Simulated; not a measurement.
# Levels of theory for the phonons of Na2WO4 (Fd-3m), part 2 of 3

Which level is worth its cost for the vibrations of Na2WO4 (Fd-3m)?

DFT PBEsol, scalar-relativistic, plane waves, PAW; PAW set soft_1 (the session's first sound run).

So far. Step 3 (Relaxing to small forces for the phonons): The largest force component left is 0.033 meV/Å and the pressure is -0.002 GPa, within the tolerances set. The cell now holds 13.50 Å³/atom.

## 4. Phonons at this level, cutoff 420 eV, level PBEsol, PAW; PAW set soft 1

Phonons at the base level, against which the other rungs are read.

input.yaml

```yaml
crystal:
  lattice:
    - [0.0, 4.5546194265, 4.5546194265]
    - [4.5546194265, 0.0, 4.5546194265]
    - [4.5546194265, 4.5546194265, 0.0]
  atoms:
    - { symbol: Na, position: [0.625, 0.625, 0.625] }
    - { symbol: Na, position: [0.125, 0.625, 0.625] }
    - { symbol: Na, position: [0.625, 0.625, 0.125] }
    - { symbol: Na, position: [0.625, 0.125, 0.625] }
    - { symbol: W, position: [0.0, 0.0, 0.0] }
    - { symbol: W, position: [0.25, 0.25, 0.25] }
    - { symbol: O, position: [0.8867284358, 0.8867284358, 0.8867284358] }
    - { symbol: O, position: [0.9101853073, 0.3632715642, 0.3632715642] }
    - { symbol: O, position: [0.8867284358, 0.8867284358, 0.3398146927] }
    - { symbol: O, position: [0.3632715642, 0.9101853073, 0.3632715642] }
    - { symbol: O, position: [0.3398146927, 0.8867284358, 0.8867284358] }
    - { symbol: O, position: [0.3632715642, 0.3632715642, 0.3632715642] }
    - { symbol: O, position: [0.8867284358, 0.3398146927, 0.8867284358] }
    - { symbol: O, position: [0.3632715642, 0.3632715642, 0.9101853073] }
kpoints:
  mp_grid: { grid: [4, 4, 4] }
hamiltonian:
  xc: pbesol
  pseudopotentials: { kind: paw, paw: { folder: soft_1 }, xc_functional: pbe }
scf:
  occupations: { method: fixed }
output:
  eigenvalues: true
phonons:
  method: dfpt
  dielectric: true
  rigid_motions: translations
  raman: true
```

Run with:

```
$ dft run input.yaml --threads 16 --pin off --max-ram 61440MiB --backend cuda --events-out ev --progress --plain --runs-dir out
```

Numbers of over 12 decimals in the logs are rounded to 6 here.

What it wrote:

```text
[...]
Crystal: 14 atoms, lattice volume = 188.967 Å³
Basis set: ecut = 420 eV, 3695 PW (Γ), exchange–correlation on 96×96×96 points (8 copies of the dense FFT grid, shifted against one another)
Bands: 70, of which v1, the nominal top of the filled ones, is band 56 counted from 1 (55 counted from 0)
Symmetry: 48 space group operations
k-points: 24 of 64 (irreducible under 2 space group operations, time reversal used)
[...]
SCF iter   1: F=—  HF=-30925.428050 eV  |F-HF|=—  |Δ(HF+E_count)|=         —  Δρ=1.05e-1  dr2=3.41e1  ethr=3.10e-3  ⟨swp⟩=5.0  Hψ=4970  notcnv=0  defer=209
[...]
SCF iter   2: F=—  HF=-30917.030705 eV  |F-HF|=—  |Δ(HF+E_count)|=    8.40e0  Δρ=5.15e-2  dr2=4.37e0  ethr=3.10e-3  ⟨swp⟩=3.0  Hψ=3553  notcnv=0  defer=215
[...]
SCF iter  12: F=-30915.391472 eV  HF=-30915.391472 eV  |F-HF|=7.28e-12  |Δ(HF+E_count)|=  1.96e-10  Δρ=1.04e-7  dr2=1.92e-11  ethr=1.00e-12  ⟨swp⟩=14.1  Hψ=10127  notcnv=0
SCF 1 converged in 12 iterations: F = -30915.391472 eV  dr2 = 1.92e-11
[...]
NSCF: frozen V_eff on 1 k-points
[...]
DFPT response loops at Γ: preconditioner auto → none (the input reference at scf.mixing.eps_inf says where Resta's filter doesn't serve); β = 0.50; Broyden in place of MSR1
── the response to a field inside a basis, on 4×4×4 k-points: an SCF that follows is theirs, and a resumed run solves both again ──
[...]
Bands: 57, of which v1, the nominal top of the filled ones, is band 56 counted from 1 (55 counted from 0)
k-points: 10 of 64 (irreducible under 12 space group operations)
[...]
Eigensolver: Dense (10 Hₖ)
SCF iter   1: F=—  HF=-30914.549407 eV  |F-HF|=—  |Δ(HF+E_count)|=         —  Δρ=5.33e-4  dr2=2.45e-4  ethr=1.00e-1
[...]
SCF iter   2: F=—  HF=-30914.549480 eV  |F-HF|=—  |Δ(HF+E_count)|=   7.37e-5  Δρ=2.90e-4  dr2=9.65e-5  ethr=2.19e-7
[...]
SCF 1 converged in 7 iterations: F = -30914.549514 eV  dr2 = 5.75e-11
[...]
SCF converged after 12 iterations
[...]
920.26      1             0.0000                 0.0000               —
        924.98      1             0.0000               314.7633           0.000
  optical modes at Γ + LO–TO along q̂ = [1.0000, 0.0000, 0.0000]:
      ω (cm⁻¹)  modes    IR ((D/Å)²/amu)  static Raman (Å⁴/amu)  depolarisation
         88.80      3             0.0000                 1.8380           0.750
        120.28      3             0.0000                 0.0000               —
        162.06      2             4.6049                 0.0000               —
        165.31      3             0.0000                 0.0000               —
        172.69      1             0.3255                 0.0000               —
        195.23      2             0.0000                 0.0000               —
        218.89      2             9.1326                 0.0000               —
        230.42      3             0.0000                 0.0000               —
        241.53      1             1.2198                 0.0000               —
        277.46      1             0.0000                 0.0000               —
        288.53      2            10.5400                 0.0000               —
        306.82      2             0.0000                52.8080           0.750
        330.97      1             6.9645                 0.0000               —
        364.37      3             0.0000                 1.4986           0.750
        371.38      2             0.0000                 0.0000               —
        805.37      3             0.0000                49.6141           0.750
        820.25      2            54.5814                 0.0000               —
        887.64      1            30.9196                 0.0000               —
        920.26      1             0.0000                 0.0000               —
        924.98      1             0.0000               314.7633           0.000
  optical modes at Γ + LO–TO along q̂ = [0.0000, 1.0000, 0.0000]:
      ω (cm⁻¹)  modes    IR ((D/Å)²/amu)  static Raman (Å⁴/amu)  depolarisation
         88.80      3             0.0000                 1.8380           0.750
        120.28      3             0.0000                 0.0000               —
        162.06      2             4.6049                 0.0000               —
        165.31      3             0.0000                 0.0000               —
        172.69      1             0.3255                 0.0000               —
        195.23      2             0.0000                 0.0000               —
        218.89      2             9.1326                 0.0000               —
        230.42      3             0.0000                 0.0000               —
        241.53      1             1.2198                 0.0000               —
        277.46      1             0.0000                 0.0000               —
        288.53      2            10.5400                 0.0000               —
        306.82      2             0.0000                52.8080           0.750
        330.97      1             6.9645                 0.0000               —
        364.37      3             0.0000                 1.4986           0.750
        371.38      2             0.0000                 0.0000               —
        805.37      3             0.0000                49.6141           0.750
        820.25      2            54.5814                 0.0000               —
        887.64      1            30.9196                 0.0000               —
        920.26      1             0.0000                 0.0000               —
        924.98      1             0.0000               314.7633           0.000
  optical modes at Γ + LO–TO along q̂ = [0.0000, 0.0000, 1.0000]:
      ω (cm⁻¹)  modes    IR ((D/Å)²/amu)  static Raman (Å⁴/amu)  depolarisation
         88.80      3             0.0000                 1.8380           0.750
        120.28      3             0.0000                 0.0000               —
        162.06      2             4.6049                 0.0000               —
        165.31      3             0.0000                 0.0000               —
        172.69      1             0.3255                 0.0000               —
        195.23      2             0.0000                 0.0000               —
        218.89      2             9.1326                 0.0000               —
        230.42      3             0.0000                 0.0000               —
        241.53      1             1.2198                 0.0000               —
        277.46      1             0.0000                 0.0000               —
        288.53      2            10.5400                 0.0000               —
        306.82      2             0.0000                52.8080           0.750
        330.97      1             6.9645                 0.0000               —
        364.37      3             0.0000                 1.4986           0.750
        371.38      2             0.0000                 0.0000               —
        805.37      3             0.0000                49.6141           0.750
        820.25      2            54.5814                 0.0000               —
        887.64      1            30.9196                 0.0000               —
        920.26      1             0.0000                 0.0000               —
        924.98      1             0.0000               314.7633           0.000
```

Elapsed: 15 s, on 1 × NVIDIA GB200 with 16 threads of Arm Neoverse V2, shared host; peak memory 2.7 GiB.

Reading the cycles: dr2 is the Hartree energy of the density residual (eV), the measure of convergence; HF is the Harris–Foulkes estimate of the energy, which meets the free energy F at convergence.

Numbers from this step:

- sum-rule residual before enforcement: 5.84e-5 eV/Å²
- miss of the charge sum rule: 2.04e-5 e
- point group: m-3m
- highest optical mode at the zone centre (no LO-TO term): 925.0 cm⁻¹
- lowest optical zone-centre mode: 88.8 cm⁻¹
- mean high-frequency dielectric constant: 2.864
- largest Born charge (third of the trace): 3.192 e
- mean static dielectric constant: 6.102
- top of the zone-centre spectrum with the field: 925.0 cm⁻¹

Without the LO-TO term. Patterns of degenerate modes are one choice out of their space. Modes at Γ, with each element's share of the kinetic energy; the lowest 24 and highest 6 of 42:

```
mode  frequency (cm⁻¹)  symmetry  Na %  W %  O %
   1               0.0  acoustic    16   63   22
   2               0.0  acoustic    16   63   22
   3               0.0  acoustic    16   63   22
   4              88.8       T2g     0   82   18
   5              88.8       T2g     0   82   18
   6              88.8       T2g     0   82   18
   7             120.3       T2u    74    0   26
   8             120.3       T2u    74    0   26
   9             120.3       T2u    74    0   26
  10             162.1       T1u    81   16    4
  11             162.1       T1u    81   16    4
  12             162.1       T1u    81   16    4
  13             165.3       T1g     0    0  100
  14             165.3       T1g     0    0  100
  15             165.3       T1g     0    0  100
  16             195.2        Eu    99    0    1
  17             195.2        Eu    99    0    1
  18             218.9       T1u    96    2    2
  19             218.9       T1u    96    2    2
  20             218.9       T1u    96    2    2
  21             230.4       T2u    26    0   74
  22             230.4       T2u    26    0   74
  23             230.4       T2u    26    0   74
  24             277.5       A2u   100    0    0
  37             805.4       T2g     0   12   88
  38             820.2       T1u     0   12   88
  39             820.2       T1u     0   12   88
  40             820.2       T1u     0   12   88
  41             920.3       A2u     0    0  100
  42             925.0       A1g     0    0  100
```

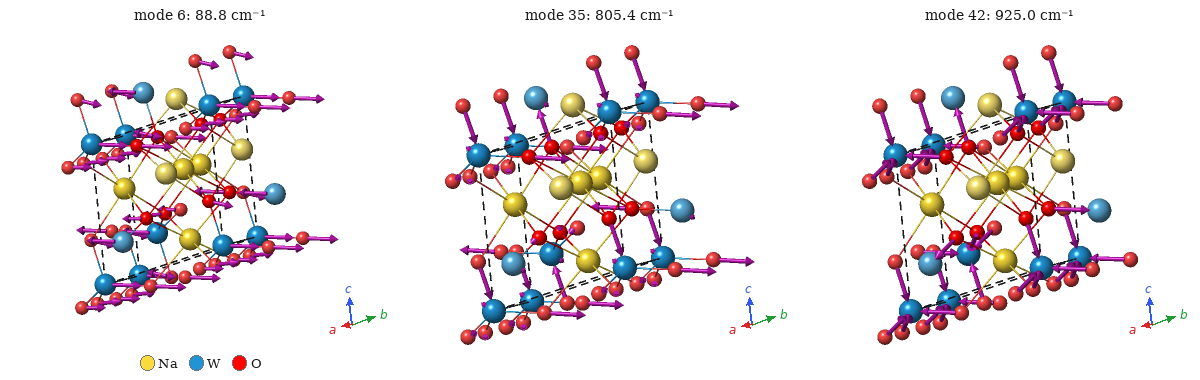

Displacement patterns of modes 6, 35 and 42 at Γ; arrows are exaggerated. Some periodic images of atoms are drawn too.

Optical modes at the zone centre, without and with the macroscopic field of the longitudinal modes; each column is sorted by frequency, so a row need not hold one and the same mode. Modes with and without the field, by row:

```
rank among optical modes  no field (cm⁻¹)  q along (1, 0, 0) (cm⁻¹)
                       1             88.8                      88.8
                       2             88.8                      88.8
                       3             88.8                      88.8
                       4            120.3                     120.3
                       5            120.3                     120.3
                       6            120.3                     120.3
                       7            162.1                     162.1
                       8            162.1                     162.1
                       9            162.1                     165.3
                      10            165.3                     165.3
                      11            165.3                     165.3
                      12            165.3                     172.7
                      13            195.2                     195.2
                      14            195.2                     195.2
                      15            218.9                     218.9
                      16            218.9                     218.9
                      17            218.9                     230.4
                      18            230.4                     230.4
                      19            230.4                     230.4
                      20            230.4                     241.5
                      21            277.5                     277.5
                      22            288.5                     288.5
                      23            288.5                     288.5
                      24            288.5                     306.8
                      25            306.8                     306.8
                      26            306.8                       331
                      27            364.4                     364.4
                      28            364.4                     364.4
                      29            364.4                     364.4
                      30            371.4                     371.4
                      31            371.4                     371.4
                      32            805.4                     805.4
                      33            805.4                     805.4
                      34            805.4                     805.4
                      35            820.2                     820.2
                      36            820.2                     820.2
                      37            820.2                     887.6
                      38            920.3                     920.3
                      39              925                       925
```

High-frequency dielectric tensor:

```
2.86 0.00 0.00
0.00 2.86 0.00
0.00 0.00 2.86
```

Born charge (rows field, columns displacement) (e), principal values of the symmetric part by kind of site:

```
atom  atoms with these values    low  middle   high   mean
 Na1                        4   0.78    1.48   1.48   1.24
  W5                        2   3.19    3.19   3.19   3.19
  O7                        8  -2.52   -0.87  -0.87  -1.42
```

In full for Na1:

```
 1.24 -0.23 -0.23
-0.23  1.24 -0.23
-0.23 -0.23  1.24
```

Transverse modes. Lines of the infrared spectrum (strongest = 100):

```
position (cm⁻¹)  label  relative intensity
             89    T2g                 0.0
            120    T2u                 0.0
            162    T1u                 8.4
            165    T1g                 0.0
            195     Eu                 0.0
            219    T1u                  17
            230    T2u                 0.0
            278    A2u                 0.0
            288    T1u                  19
            307     Eg                 0.0
            364    T2g                 0.0
            371     Eu                 0.0
            805    T2g                 0.0
            820    T1u                 100
            920    A2u                 0.0
            925    A1g                 0.0
```

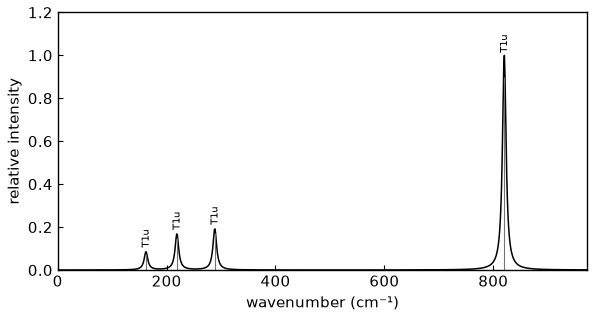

The infrared spectrum, broadened with Lorentzians of width 8 cm⁻¹; bars mark the lines.

Activity x (w_L - w)^4 (n + 1)/w, 532 nm, 300 K; modes without the macroscopic field alone. Lines of the Raman spectrum (strongest = 100):

```
position (cm⁻¹)  label  relative intensity
             89    T2g                  21
            120    T2u                 0.0
            162    T1u                 0.0
            165    T1g                 0.0
            195     Eu                 0.0
            219    T1u                 0.0
            230    T2u                 0.0
            278    A2u                 0.0
            288    T1u                 0.0
            307     Eg                  74
            364    T2g                 1.6
            371     Eu                 0.0
            805    T2g                  19
            820    T1u                 0.0
            920    A2u                 0.0
            925    A1g                 100
```

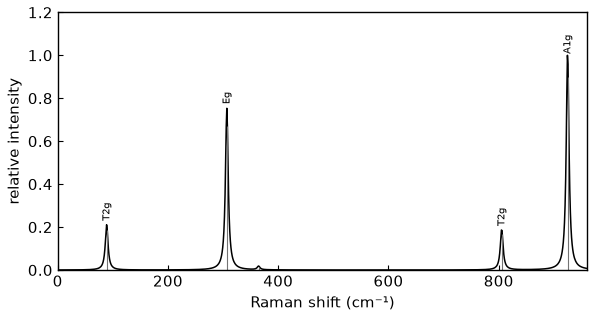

The Raman spectrum, broadened with Lorentzians of width 6 cm⁻¹; bars mark the lines.

Acoustic zeros apart, the lowest mode solved is real, 88.8 cm⁻¹.

## 5. Relaxation at the next level, cutoff 420 eV, level LDA, PAW; PAW set soft 1

LDA is the simplest rung. It overbinds, so a smaller cell is to be expected. The cell is relaxed at this level first, starting from the base cell; the level goes from PBEsol, PAW; PAW set soft_1 to LDA, PAW; PAW set soft_1.

This step: DFT LDA, scalar-relativistic, plane waves, PAW; PAW set soft_1.

input.yaml: that of step 4 with these lines changed.

```diff
@@ -23,3 +23,3 @@
 hamiltonian:
-  xc: pbesol
+  xc: lda
   pseudopotentials: { kind: paw, paw: { folder: soft_1 }, xc_functional: pbe }
@@ -28,7 +28,9 @@
 output:
+  forces: true
+  stress: true
   eigenvalues: true
-phonons:
-  method: dfpt
-  dielectric: true
-  rigid_motions: translations
-  raman: true
+relax:
+  adjacent_minimum: "off"
+  f_tol: 0.001
+  max_steps: 60
+  cell: { stress_tol: 0.01 }
```

What it wrote:

```text
[...]
Crystal: 14 atoms, lattice volume = 188.967 Å³
Basis set: ecut = 420 eV, 3695 PW (Γ)
Bands: 70, of which v1, the nominal top of the filled ones, is band 56 counted from 1 (55 counted from 0)
Symmetry: 48 space group operations
[...]
k-points: 8 of 64
[...]
- { symbol: Na, position: [0.625000, 0.125000, 0.625000] }
    - { symbol: W, position: [0, 0, 0] }
    - { symbol: W, position: [0.25, 0.25, 0.25] }
    - { symbol: O, position: [0.885087, 0.885087, 0.885087] }
    - { symbol: O, position: [0.905262, 0.364913, 0.364913] }
    - { symbol: O, position: [0.885087, 0.885087, 0.344738] }
    - { symbol: O, position: [0.364913, 0.905262, 0.364913] }
    - { symbol: O, position: [0.344738, 0.885087, 0.885087] }
    - { symbol: O, position: [0.364913, 0.364913, 0.364913] }
    - { symbol: O, position: [0.885087, 0.344738, 0.885087] }
    - { symbol: O, position: [0.364913, 0.364913, 0.905262] }
[key lines of the parts left out:]
P = ⅓ Tr σ = -0.0059 GPa (-0.059 kbar)
```

Run time: 3.7 s. Hardware: 1 × NVIDIA GB200 with 16 threads; peak memory 1.1 GiB.

Relaxation path:

```
step  energy less that of the first step (eV)  largest force component (eV/Å)  pressure (GPa)  volume (Å³)
   1                                   0.0000                          0.1296           -4.20       188.97
   2                                  -0.1169                          0.0868           -0.94       182.68
   3                                  -0.1504                          0.0053            0.17       178.10
   4                                  -0.1492                          0.0002           -0.01       178.64
   5                                  -0.1493                          0.0001            0.00       178.62
   6                                  -0.1267                          0.0001           -0.21       178.62
   7                                  -0.1287                          0.0000            0.00       178.08
   8                                  -0.1282                          0.0000           -0.01       178.08
```

The log counts 2 steps on a newly chosen plane-wave basis, not all of them marked here; energy and pressure can jump at such steps.

Forces are held to the 48 operations that the run works with; a distortion that breaks them can't arise in this run.

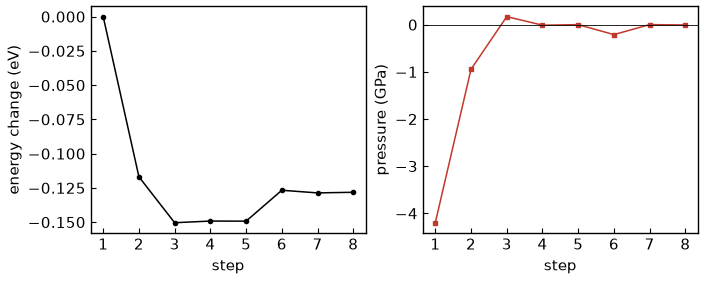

Energy and pressure along the relaxation.

```
conventional cell, symmetrised  before  after  change
                         a (Å)   9.109  8.931  -2.0 %
                         b (Å)   9.109  8.931  -2.0 %
                         c (Å)   9.109  8.931  -2.0 %
              volume (Å³/atom)   13.50  12.72  -5.8 %
```

The atoms that moved most (Å, as changes of fractional coordinates times the final cell):

```
atom      dx      dy      dz  length
 O11  -0.015   0.015   0.015   0.025
 O13   0.015  -0.015   0.015   0.025
  O9   0.015   0.015  -0.015   0.025
  O8   0.015  -0.015  -0.015   0.025
 O10  -0.015   0.015  -0.015   0.025
 O14  -0.015  -0.015   0.015   0.025
  O7  -0.015  -0.015  -0.015   0.025
 O12   0.015   0.015   0.015   0.025
```

Numbers from this step:

```
pressure           : -0.005859 GPa
gap on the k-mesh  : 5.108 eV
volume per atom    : 12.72 Å³
direct gap on mesh : 5.108 eV
```

The volume is 12.72 Å³/atom, -5.8 % against the base level.

[end of part 2 of 3]

[Logs are printed without paths, hosts, clocks, repeated set-up lines and the standing remarks that a program may print on its own settings, such as how far it seeks lower states.]

[Hosts, paths, dates, database ids (printed as entryN), source tags and the programs' standing remarks are cut or masked in the printed files.]
